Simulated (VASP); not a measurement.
## Run report: Al, single-point calculation

System: Al (Fm-3m, 4 atoms in the cell).
Method: Kohn-Sham DFT of a periodic cell, PBE, VASP PAW PBE potentials, recommended, no spin polarisation (VASP 6.6.1).

The structure derives from an entry of the Crystallography Open Database. It belongs to a series of runs on one base structure; here: grid = ENCUT=460 dk=0.35 cell=2x2x1 ISMEAR=1 SIGMA=0.1 LREAL=Auto EDIFF=1e-06.

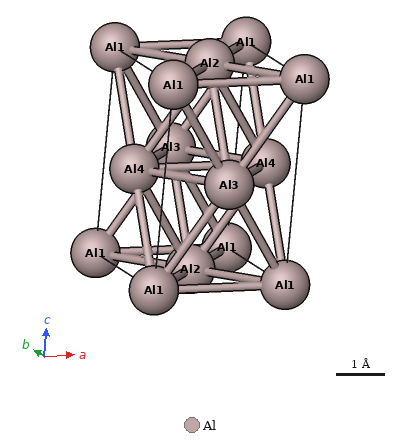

Figure 1. The input geometry (ball-and-stick view of the reduced cell, seen slightly off an axis; atoms are numbered from 1 in the order of the input). Near neighbours in the crystal (not all of them lie inside the picture): Al has 12 Al at 2.86 Å.

INCAR:
```
SYSTEM = Al
ALGO     = Fast           ! electronic algorithm
EDIFF    = 1E-6           ! SCF threshold, eV
ENCUT    = 460            ! plane-wave cutoff, eV
GGA      = PE             ! functional
ISIF     = 2              ! what is computed and relaxed
ISMEAR   = 1              ! smearing method
LASPH    = .TRUE.         ! aspherical terms in the spheres
LCHARG   = .FALSE.        ! write CHGCAR
LREAL    = Auto         
LWAVE    = .FALSE.        ! write WAVECAR
NBANDS   = 14             ! bands
NELM     = 120            ! most SCF steps
PREC     = Accurate       ! precision mode
SIGMA    = 0.1            ! smearing width, eV
```

KPOINTS:
```
k-points
0
G
  8 8 8
  0 0 0
```

POSCAR:
```
Al
1.0
    0.0000000000      4.0496100000      4.0496100000
    4.0496100000      0.0000000000      4.0496100000
    2.0248050000      2.0248050000      0.0000000000
Al
4
Direct
    0.0000000000      0.0000000000      0.0000000000
    0.0000000000      0.5000000000      0.0000000000
    0.5000000000      0.0000000000      0.0000000000
    0.5000000000      0.5000000000      0.0000000000
```

Machine: 1 thread of Intel Xeon (Sapphire Rapids), 360 GiB of memory available, shared host.

Launch command:
```bash
cat potpaw_PBE.64/Al/POTCAR > POTCAR
mpirun -np 1 vasp_std > vasp.out
```

OSZICAR:
```
N       E                     dE             d eps       ncg     rms          rms(c)
DAV:   1     0.438427320706E+01    0.43843E+01   -0.37976E+03  2948   0.589E+02
DAV:   2    -0.144858559289E+02   -0.18870E+02   -0.17550E+02  3864   0.820E+01
DAV:   3    -0.150854080362E+02   -0.59955E+00   -0.59529E+00  3828   0.120E+01
DAV:   4    -0.150892689472E+02   -0.38609E-02   -0.38607E-02  3512   0.127E+00
DAV:   5    -0.150893141264E+02   -0.45179E-04   -0.45179E-04  3774   0.138E-01    0.258E+00
RMM:   6    -0.150374953453E+02    0.51819E-01   -0.56076E-03  2953   0.443E-01    0.152E+00
RMM:   7    -0.149996532537E+02    0.37842E-01   -0.16618E-02  3076   0.733E-01    0.218E-01
RMM:   8    -0.149995846519E+02    0.68602E-04   -0.56724E-04  3151   0.163E-01    0.265E-02
RMM:   9    -0.149995902984E+02   -0.56465E-05   -0.94165E-05  3259   0.670E-02    0.235E-02
RMM:  10    -0.149995917097E+02   -0.14113E-05   -0.19738E-05  3329   0.314E-02    0.880E-03
RMM:  11    -0.149995860135E+02    0.56963E-05   -0.42021E-06  3158   0.125E-02    0.735E-03
RMM:  12    -0.149995867666E+02   -0.75316E-06   -0.10980E-06  2273   0.806E-03
   1 F= -.14999587E+02 E0= -.15000109E+02  d E =0.156533E-02
```

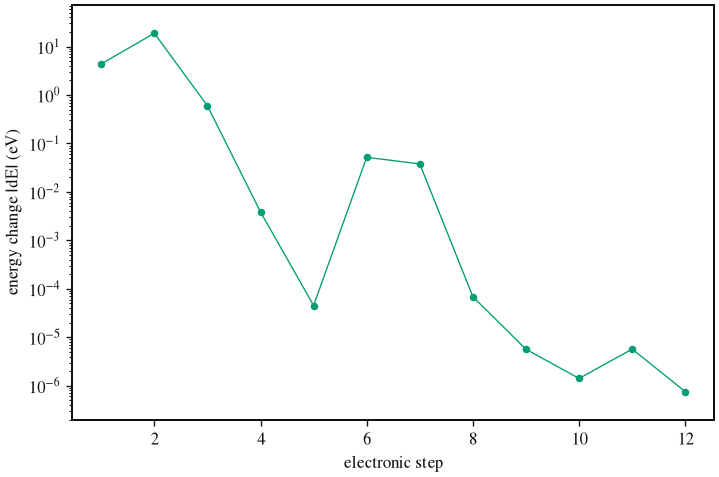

Figure 2. Convergence of the self-consistent field: energy change |dE| against the electronic step. It takes 12 electronic steps. The density is held fixed in the first few steps, and dE rises again when its update begins.

Parts of OUTCAR:
```
SYSTEM = Al
   EDIFF = 1E-6
   ENCUT = 460
   GGA = PE
   ISIF = 2
   ISMEAR = 1
   LASPH = .TRUE.
   LREAL = Auto
   NELM = 120
   PREC = Accurate

 Found    105 irreducible k-points:

 Following reciprocal coordinates:
            Coordinates               Weight
  0.000000  0.000000  0.000000      1.000000
  0.125000  0.000000  0.000000      4.000000
  0.250000  0.000000  0.000000      4.000000
  0.375000  0.000000  0.000000      4.000000
  0.500000  0.000000  0.000000      2.000000
  0.125000  0.125000  0.000000      2.000000
   k-points           NKPTS =    105   k-points in BZ     NKDIM =    105   number of bands    NBANDS=     14
   number of dos      NEDOS =    301   number of ions     NIONS =      4
   total plane-waves  NPLWV =  32000
   dimension x,y,z NGX =    40 NGY =   40 NGZ =   20
   dimension x,y,z NGXF=    80 NGYF=   80 NGZF=   40
   ions per type =               4
   NGX,Y,Z   is equivalent  to a cutoff of  11.61, 11.61, 11.61 a.u.
   NGXF,Y,Z  is equivalent  to a cutoff of  23.22, 23.22, 23.22 a.u.
 SYSTEM =  Al
   PREC   = accura    normal or accurate (medium, high low for compatibility)
   ISTART =      0    job   : 0-new  1-cont  2-samecut
   ICHARG =      2    charge: 1-file 2-atom 10-const
   ISPIN  =      1    spin polarized calculation?
   LNONCOLLINEAR =      F non collinear calculations
   LSORBIT =      F    spin-orbit coupling
   LASPH  =      T    aspherical Exc in radial PAW
   ENCUT  =  460.0 eV  33.81 Ry    5.81 a.u.  10.02 10.02  5.01*2*pi/ulx,y,z
   NELM   =    120;   NELMIN=  2; NELMDL= -5     # of ELM steps
   EDIFF  = 0.1E-05   stopping-criterion for ELM
   LREAL  =      T    real-space projection
   EDIFFG = 0.1E-04   stopping-criterion for IOM
   NSW    =      0    number of steps for IOM
   IBRION =     -1    ionic relax: 0-MD 1-quasi-New 2-CG
   NFREE  =      0    steps in history (QN), initial steepest desc. (CG)
   ISIF   =      2    stress and relaxation
   ISYM   =      2    0-nonsym 1-usesym 2-fastsym
   POTIM  = 0.5000    time-step for ionic-motion
   TEBEG  =    0.0;   TEEND  =   0.0 temperature during run
   PSTRESS=    0.0 pullay stress
   NELECT =      12.0000    total number of electrons
   NUPDOWN=      -1.0000    fix difference up-down
   EMIN   =  10.00;   EMAX   =-10.00  energy-range for DOS
   EFERMI =   0.00;   METHOD = LEGACY
   ISMEAR =     1;   SIGMA  =   0.10  broadening in eV -4-tet -1-fermi 0-gaus
   EFERMI_NEDOS =   21; number of points for ismear=-14 and -15
   IALGO  =     68    algorithm
   IMIX   =      4    mixing-type and parameters
     AMIX     =   0.40;   BMIX     =  1.00
     AMIX_MAG =   1.60;   BMIX_MAG =  1.00
  volume/ion in A,a.u.               =      16.60       112.04
  Fermi-wavevector in a.u.,A,eV,Ry     =   0.925526  1.748991 11.654733  0.856599
  Thomas-Fermi vector in A             =   2.051390
   LORBIT       =      0    0 simple, 1 ext, 2 COOP (PROOUT), +10 PAW based schemes
   GGA     = PE    functional components
   LHFCALC =     F    Hartree Fock is set to
   AEXX    =    0.0000 exact exchange contribution
   IVDW    =     0    specifies the selected vdW correction
   LEPSILON=     F    determine dielectric tensor
   LRPA    =     F    only Hartree local field effects (RPA)
 non-spin polarized calculation
 RMM-DIIS sequential band-by-band and
 Methfessel and Paxton  Order N= 1 SIGMA  =   0.10
  energy-cutoff  :      460.00
  volume of cell :       66.41
 maximum number of plane-waves:      1512
   NGX = 19   NGY = 19   NGZ = 11

 number of electron      12.0000000 magnetization

 Free energy of the ion-electron system (eV)
  ---------------------------------------------------
  ext. energy  EPLUGINS =         0.00000000
  ---------------------------------------------------
  free energy    TOTEN  =       -14.99958677 eV

  energy without entropy =      -15.00115210  energy(sigma->0) =      -15.00010854

 E-fermi :   7.9805     XC(G=0): -10.1741     alpha+bet :-14.7843

 val. band max:        7.9415143181   @ k =   0.5000   0.1250   0.3750
 cond. band min:       8.0516824305   @ k =   0.1250   0.1250   0.0000
 fundamental gap:      0.1101681124
 Fermi energy:         7.9804766559

 k-point     1 :       0.0000    0.0000    0.0000
  band No.  band energies     occupation
      1      -3.1561      2.00000
      2       3.3676      2.00000
      3       3.3676      2.00000
      4       3.5637      2.00000
      5       3.5637      2.00000
      6       5.0263      2.00000
      7       6.3363      2.00000
      8      13.1928      0.00000
      9      13.5010      0.00000
     10      13.5012      0.00000
     11      16.9453      0.00000
     12      19.2834      0.00000
     13      19.2961      0.00000
     14      19.3619      0.00000

 k-point     2 :       0.1250    0.0000    0.0000
  band No.  band energies     occupation
      1      -3.0504      2.00000
      2       1.9363      2.00000
      3       3.0165      2.00000
      4       4.1145      2.00000
      5       4.5183      2.00000
      6       5.1809      2.00000
      7       7.0381      2.00000
      8      11.7598      0.00000
      9      13.5914      0.00000
     10      14.5217      0.00000
     11      17.5921      0.00000
     12      17.6302      0.00000
     13      17.9537      0.00000
     14      18.7428      0.00000

 k-point     3 :       0.2500    0.0000    0.0000
  band No.  band energies     occupation
      1      -2.7336      2.00000
      2       0.6028      2.00000
      3       2.7820      2.00000
      4       3.8229      2.00000
      5       4.9465      2.00000
      6       7.0716      2.00000
      7       8.3067     -0.00004
      8      10.1384      0.00000
      9      13.8626      0.00000
     10      15.2289      0.00000
     11      15.4991      0.00000
     12      16.2216      0.00000
     13      16.7686      0.00000
     14      18.5391      0.00000

 k-point     4 :       0.3750    0.0000    0.0000
  band No.  band energies     occupation
      1      -2.2072      2.00000
      2      -0.5354      2.00000
      3       2.7467      2.00000
      4       3.2737      2.00000
      5       5.9730      2.00000
      6       8.5499     -0.00000
      7       9.1357     -0.00000
      8       9.8796     -0.00000
      9      13.4647      0.00000
     10      13.7350      0.00000
     11      14.3151      0.00000
     12      15.7674      0.00000
     13      15.8747      0.00000
     14      17.5326      0.00000

 k-point     5 :       0.5000    0.0000    0.0000
  band No.  band energies     occupation
      1      -1.4734      2.00000
      2      -1.4734      2.00000
      3       2.9116      2.00000
      4       2.9116      2.00000
      5       7.1831      2.00000
      6       7.1831      2.00000
      7      11.3623      0.00000
      8      11.3623      0.00000
      9      11.5767      0.00000
     10      11.5767      0.00000
     11      14.9498      0.00000
     12      14.9498      0.00000
     13      16.6329      0.00000
     14      16.6329      0.00000

 k-point     6 :       0.1250    0.1250    0.0000
  band No.  band energies     occupation
      1      -3.0151      2.00000
      2       2.5128      2.00000
      3       2.5128      2.00000
      4       3.5554      2.00000
      5       4.6800      2.00000
      6       4.6800      2.00000
      7       8.0517      0.07198
      8      13.3319      0.00000
      9      13.6209      0.00000
     10      13.6211      0.00000
     11      17.0741      0.00000
     12      17.1262      0.00000
     13      17.1262      0.00000
     14      18.4692      0.00000

 [... further k-points ...]

------------------------ aborting loop because EDIFF is reached ----------------------------------------

  FORCE on cell =-STRESS in cart. coord.  units (eV):
  Direction    XX          YY          ZZ          XY          YZ          ZX
  --------------------------------------------------------------------------------------
  -------------------------------------------------------------------------------------
  Total       -0.2031220     -0.2031220     -0.3847841      0.5574597      0.0000000     -0.0000000
  in kB       -4.9003596     -4.9003596     -9.2829937     13.4488279      0.0000000     -0.0000000
  external PRESSURE =      -6.3612377 kB  Pullay stress =       0.0000000 kB

 VOLUME and BASIS-vectors are now :
 -----------------------------------------------------------------------------
  energy-cutoff  :      460.00
  volume of cell :       66.41
      direct lattice vectors                 reciprocal lattice vectors
     0.000000000  4.049610000  4.049610000    -0.123468680  0.123468680  0.123468680
     4.049610000  0.000000000  4.049610000     0.123468680 -0.123468680  0.123468680
     2.024805000  2.024805000  0.000000000     0.246937359  0.246937359 -0.246937359

 POSITION                                       TOTAL-FORCE (eV/Angst)
 -----------------------------------------------------------------------------------
      0.00000      0.00000      0.00000         0.000000      0.000000      0.000000
      2.02481      0.00000      2.02481        -0.000000     -0.000000     -0.000000
      0.00000      2.02481      2.02481         0.000000      0.000000     -0.000000
      2.02481      2.02481      4.04961        -0.000000      0.000000      0.000000
 -----------------------------------------------------------------------------------
    total drift:                                0.000000      0.000000     -0.000000

  FREE ENERGIE OF THE ION-ELECTRON SYSTEM (eV)
  ---------------------------------------------------
  free  energy   TOTEN  =       -14.9995867666 eV

  energy  without entropy=      -15.0011520987  energy(sigma->0) =      -15.00010854
```

CONTCAR:
```
Al
   1.00000000000000
     0.0000000000000000    4.0496100000000004    4.0496100000000004
     4.0496100000000004    0.0000000000000000    4.0496100000000004
     2.0248050000000002    2.0248050000000002    0.0000000000000000
  Al
     4
Direct
     0.0000000000000000    0.0000000000000000    0.0000000000000000
     0.0000000000000000    0.5000000000000000    0.0000000000000000
     0.5000000000000000    0.0000000000000000    0.0000000000000000
     0.5000000000000000    0.5000000000000000    0.0000000000000000

  0.00000000E+00  0.00000000E+00  0.00000000E+00
  0.00000000E+00  0.00000000E+00  0.00000000E+00
  0.00000000E+00  0.00000000E+00  0.00000000E+00
  0.00000000E+00  0.00000000E+00  0.00000000E+00
```

Key numbers:

| quantity | value |
| --- | --- |
| outcome | converged |
| space group (tolerance 0.01 Å) | Fm-3m (225) |
| electrons treated | 12 |
| free energy | −14.9996 eV |
| Fermi energy | 7.980 eV |
| gap on the k-point mesh | none (metallic) |
| pressure | −0.64 GPa |
| largest force (length of the vector) | under 0.001 eV/Å |
| wall time | 86 s |
| peak memory | 0.19 GiB |

Settings chosen away from the usual ones: grid = ENCUT=460 dk=0.35 cell=2x2x1 ISMEAR=1 SIGMA=0.1 LREAL=Auto EDIFF=1e-06. The settings depart from the standard set-up of this series, which can bear on the numbers.
